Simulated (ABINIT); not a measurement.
System: TePb, space group Fm-3m (No. 225).

Starting cell:
```xyz
2
Lattice="0.0000 3.2310 3.2310 3.2310 0.0000 3.2310 3.2310 3.2310 0.0000" Properties=species:S:1:pos:R:3 pbc="T T T"
Pb    0.0000    0.0000    0.0000
Te    3.2310    3.2310    3.2310
```

How it was computed, with ABINIT 10.8.3: plane-wave DFT, no spin polarisation; energies at scaled volumes of the given cell, shape and fractions fixed, counted from the fit's minimum, third-order Birch-Murnaghan fit. Level: LDA-VWN.

k mesh 7×7×7; occupations Fermi–Dirac; smearing width 0.05 eV; potentials JTH PAW LDA v2.0; wave cutoff 462.6 eV; program settings ecut fine grid 925.187 eV.

Predict the energy against volume. The volume takes the values 31.71, 32.38, 33.05, 33.73, 34.40, 35.08, 35.75 Å³/atom.

A third-order Birch–Murnaghan fit gives V0 = 32.41 Å³/atom, B0 = 47.8 GPa and B′ = 3.9. The energy is 2.40 meV/atom at volume 31.71 Å³/atom and 43.81 meV/atom at 35.75 Å³/atom; the lowest computed point is at volume 32.38 Å³/atom (−0.09 meV/atom).

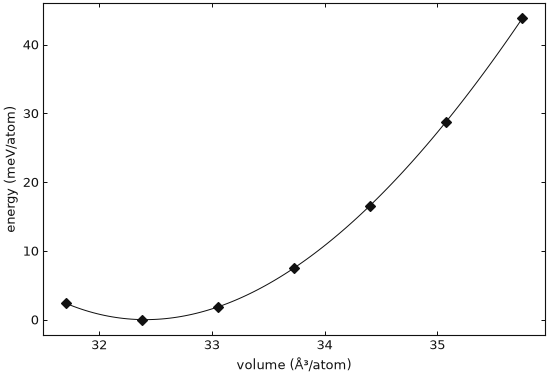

Keep in mind: pressures at fixed basis lie under the slope of the energies; spin-orbit coupling left out, heavy elements; the cutoff is too low for a sound stress, which is left out.

Cost: the LDA-VWN equation of state behind this (2 atoms in its input) needed 78 s of wall time on one thread of Arm Neoverse V2. Launch command: `abinit run.abi > log 2>&1`. The host was shared with other jobs, which can slow a run.
